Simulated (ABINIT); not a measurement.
# Band structure of BaHCl

BaHCl (space group P4/nmm, No. 129), a = 4.408 Å and c = 7.202 Å. The plot shows bands computed with LDA in ABINIT (a plane-wave cutoff of 844 eV). Dots are the computed points. Zero is the top of the valence band.

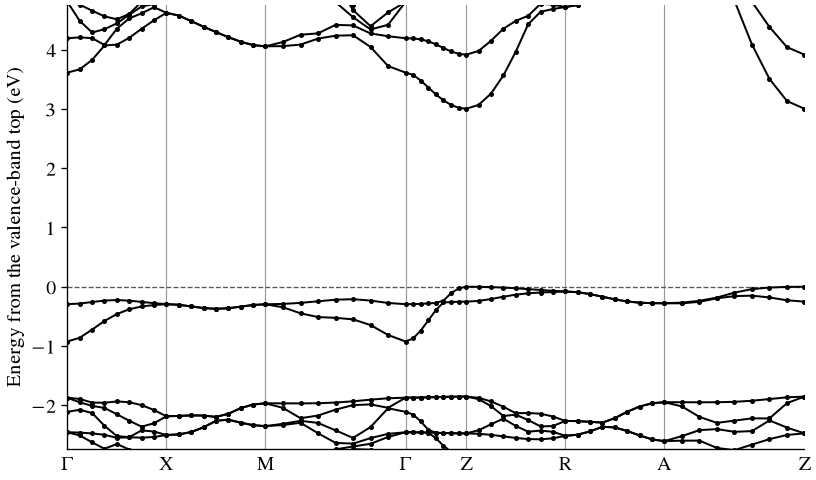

Both band edges lie at Z on this path. The gap is 3.00 eV and direct on this path, to within 0.01 eV. The top valence bands (2 of them) reach down to −0.9 eV. LDA as a rule gives too small a gap, so the measured one is probably larger. The run leaves out spin–orbit coupling, which splits some of these bands by up to a few tenths of an eV.

| point | highest filled (eV) | lowest empty (eV) | difference (eV) |
| --- | --- | --- | --- |
| Γ | −0.29 | 3.61 | 3.91 |
| X | −0.29 | 4.62 | 4.91 |
| M | −0.30 | 4.05 | 4.35 |
| Z | 0.00 | 3.00 | 3.00 |
| R | −0.08 | 4.72 | 4.80 |
| A | −0.28 | 5.06 | 5.33 |

Some of these levels lie outside the frame of the plot.

Measured cost of this study's runs, whether or not they are used above (ABINIT, LDA, BaHCl, 6 atoms, cutoff 31 Ha), all on 4 MPI ranks of Intel Xeon 6975P-C (Granite Rapids), shared host:

| run | k-mesh | wall time |
| --- | --- | --- |
| SCF | 6×6×4 | 66 s |
| bands | – | 84 s |

Each time is that of one step. Some steps read the files of earlier runs, which need not all be listed here.
